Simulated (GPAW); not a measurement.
# CdF2: what the settings do to the optical spectrum, part 2 of 2

How far do the settings move the optical read-outs of CdF2?

GPAW 26.7.0; DFT, LDA, plane-wave PAW (GPAW data sets), scalar-relativistic, RPA, optical limit.

So far, electronic dielectric constant ε∞, mean over x, y and z (by symmetry where fewer were run): step 4 (dielectric function, RPA) 2.76.

## Step 8: Coarser mesh, 8×8×8

A change of the response mesh tests the sum over the zone.

This step: DFT, LDA, plane-wave PAW (GPAW data sets), scalar-relativistic, bands at fixed density (GPAW 26.7.0).

Input file nscf.py:

```python
from ase.dft.bandgap import bandgap
from gpaw import GPAW, FermiDirac

calc = GPAW('gs.gpw').fixed_density(kpts={'size': (8, 8, 8), 'gamma': True}, nbands=40, convergence={'bands': 34},
                                    occupations=FermiDirac(0.001), txt='nscf.txt')
print('gap (eV)', bandgap(calc, output=None)[0])
print('direct gap (eV)', bandgap(calc, direct=True, output=None)[0])
print('top band over the Fermi level (eV)', min(calc.get_eigenvalues(kpt=k)[33] for k in range(len(calc.get_ibz_k_points()))) - calc.get_fermi_level())
calc.write('full.gpw', mode='all')
```

Started as:

```
$ OMP_NUM_THREADS=1 python nscf.py
```

Numbers of over 12 decimals in the logs are rounded to 6 here.

What it wrote:

```text
Diagonalizing LCAO Hamiltonian
Converting LCAO to pw mode
convergence criteria:
- Maximum integral of absolute [eigenst]ate change: 4e-08 eV^2 / valence electron
maximum number of iterations: 150

SCF iterations
|iter     |      energy | eigst |  dens |
|iter:   1||             | +3.27 |       |
|iter:   2||             | +1.69 |       |
|iter:   3||             | +0.66 |       |
[...]
|iter:  12||             | -6.19 |       |
|iter:  13||             | -6.85 |       |
|iter:  14||             | -7.45c|       |
SCF steps: 14
  __  _  _
 | _ |_)|_||  |
 |__||  | ||/\| - 26.7.0

Versions:
  Python: 3.12.14
  ASE:    3.29.0
  Numpy:  2.5.5
  Scipy:  1.18.1
  Libxc:  7.0.0

Input parameters:
  mode=PW(ecut=500.0),
  convergence={'bands': 34},
  gpts=array([20, 20, 20]),
  kpts=MonkhorstPack(size=(8, 8, 8), gamma=True),
  maxiter=150,
  nbands=40,
  occupations=Occupations(name='fermi-dirac', width=0.001, fixmagmom=False),
  parallel={},
  xc=XC(name='LDA')

--- standard output ---
gap (eV) 2.775428
direct gap (eV) 3.218371
top band over the Fermi level (eV) 34.033843
```

Wall time 22 s (1 thread of Arm Neoverse V2, shared host); peak memory 0.16 GiB.

Against step 3 (now k-mesh 8×8×8), the gap on the k-mesh stays at 2.78 eV.

## Step 9: Dielectric function on the coarser mesh, 8×8×8

The spectrum is a sum over the zone, so the mesh is the first thing to converge.

This step: DFT, LDA, plane-wave PAW (GPAW data sets), scalar-relativistic, RPA, optical limit (GPAW 26.7.0).

Input file df.py:

```python
from gpaw.response.df import DielectricFunction

df = DielectricFunction('full.gpw', frequencies={'type': 'nonlinear', 'domega0': 0.03, 'omega2': 8},
                        ecut=50,
                        eta=0.15,
                        nbands=34,
                        txt='df.txt')
for direction in ['x']:
    df.get_dielectric_function(xc='RPA', direction=direction, filename=f'df_{direction}.csv')
```

Started as:

```
$ OMP_NUM_THREADS=1 python df.py
```

What it wrote:

```text
Using integrator: PointIntegrator
NonLinearFrequencyDescriptor(from 0.000 to 60.499 eV, 489 points)
Nonperiodic BCs:  [False False False]
Using integrator: PointIntegrator
NonLinearFrequencyDescriptor(from 0.000 to 60.499 eV, 489 points)
Nonperiodic BCs:  [False False False]

Calculating chi0 body with:
    Ground state adapter containing:
    Number of spins: 1
    Number of kpoints: 512
    Number of irreducible kpoints: 29
    Number of completely occupied states: 13
    Number of partially occupied states: 13

    Linear response parametrization:
    q_c: [0.0, 0.0, 0.0]
[...]
Calculating chi0 optical extensions with:
    Ground state adapter containing:
    Number of spins: 1
    Number of kpoints: 512
    Number of irreducible kpoints: 29
    Number of completely occupied states: 13
    Number of partially occupied states: 13

    Linear response parametrization:
    Number of frequency points: 489
    Planewave cutoff: 50.0
    Number of bands: 34
    Number of planewaves: 27
    Broadening (eta): 0.15
Integrating chi0 head and wings.

Symmetries of q_c:
    Direct symmetries (Uq -> q): 48
    Indirect symmetries (TUq -> q): 0
In total 48 allowed symmetries.

29 groups of equivalent kpoints. 94.3359375% reduction.

Integral kind: spectral function wings
```

The job ended after 4.2 s (1 thread; peak memory 0.23 GiB).

This step gave:

- electronic dielectric constant ε∞, mean over x, y and z (by symmetry where fewer were run): 2.760

The sum runs over mesh points 0.25 Å⁻¹ apart with no interpolation, so peaks are partly noise of the mesh and static values carry its error.

The Im ε has structure finer than the step of the table below, so its rows give means over 2 eV, whole bins alone (the curve runs from 0 to 19.9 eV). Peaks (eV: height): base run 6.4: 1.48, 9.9: 2.79, 12.0: 2.30, 13.3: 2.52; dielectric function on the coarser mesh, 8×8×8 4.9: 1.40, 6.2: 1.69, 7.0: 1.69, 9.8: 2.72, 12.1: 2.36, 13.3: 2.56.

The runs together. The Im ε by photon energy; means over each step:

```csv
photon energy (eV),base run,"dielectric function on the coarser mesh, 8×8×8"
2,0.0252,0.0251
4,0.612,0.626
6,1.31,1.30
8,1.23,1.24
10,1.98,1.97
12,1.72,1.73
14,2.05,2.06
16,0.936,0.930
18,0.872,0.869
```

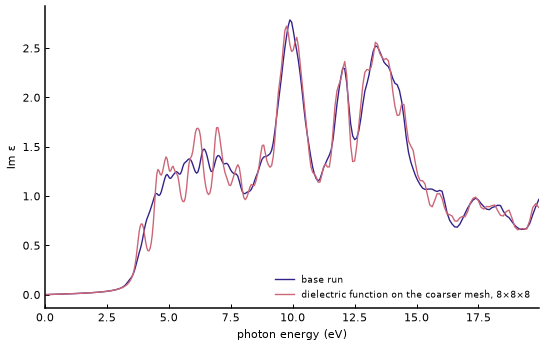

Im ε, plotted against photon energy.

ε∞ stays at 2.76 and the centre of weight of the strongest loss peak stays at 16.4 eV, in 21 % of the base run's time with the bands' step included (this step alone took 4.2 s, against 13 s).

## Step 10: Cost and result

Times include the step that made the bands; memory is that of the last step alone.

Times are for 1 thread of Arm Neoverse V2, shared host. Results by setting:

```csv
no.,run,"electronic dielectric constant ε∞, mean over x, y and z (by symmetry where fewer were run)",time,memory (GiB)
1,"dielectric function, RPA",2.760,2 min,0.24
2,"broadening, 0.3 eV",2.758,2 min,0.24
3,fewer bands,2.583,2 min,0.24
4,scissors of 2 eV,2.462,2 min,0.24
5,"dielectric function on the coarser mesh, 8×8×8 (k not converged)",2.760,26 s,0.23
```

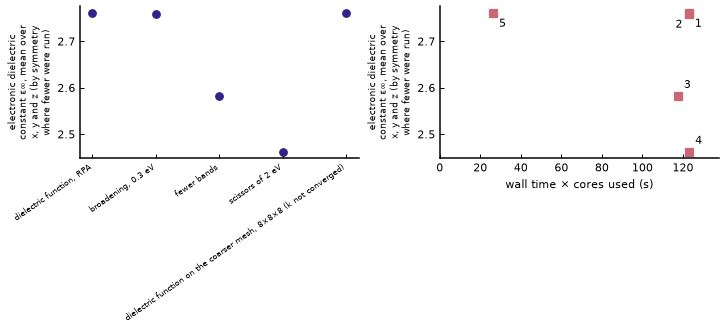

The series as plots; the last panel sets the first result against cost, with the runs numbered as in the table.

## Step 11: Summary of results

```json
{"electronic dielectric constant ε∞, mean over x, y and z (by symmetry where fewer were run) (RPA)": "2.76", "main peak of Im epsilon, first axis": "9.91 eV", "centre of weight of the strongest loss peak in the window, first axis": "16.4 eV"}
```

**Reading.** ε∞ moves most in “scissors of 2 eV” (-11 %) and “fewer bands” (-6 %). It changes by under 1 % in “broadening, 0.3 eV” and “dielectric function on the coarser mesh, 8×8×8”. On the mesh the gap is 2.78 eV and the least direct gap 3.22 eV, so on this mesh the band edges lie at different points. Across the runs of step 10 the electronic dielectric constant ε∞, mean over x, y and z (by symmetry where fewer were run) runs from 2.46 (scissors of 2 eV) to 2.76 (dielectric function on the coarser mesh, 8×8×8 (k not converged)), while the wall time spans a factor of 4.7. Excitons and phonon-assisted transitions are missing; LDA gaps are as a rule too small, which pulls the onset down and ε∞ up. The sum runs over mesh points, so small or evenly spaced maxima can still be ripples of the mesh. In this version of GPAW the matrix elements of the optical limit are incomplete, which can lower ε − 1 by up to a tenth where first-row anions or d states rule, and shift it by more in d metals.

[Machine, clock and banner lines and Python warnings are left out of the logs.]

[Logs are printed without paths, hosts, clocks, repeated set-up lines and the standing remarks that a program may print on its own settings, such as how far it seeks lower states.]

[Hosts, paths, dates, database ids (printed as entryN), source tags and the programs' standing remarks are cut or masked in the printed files.]
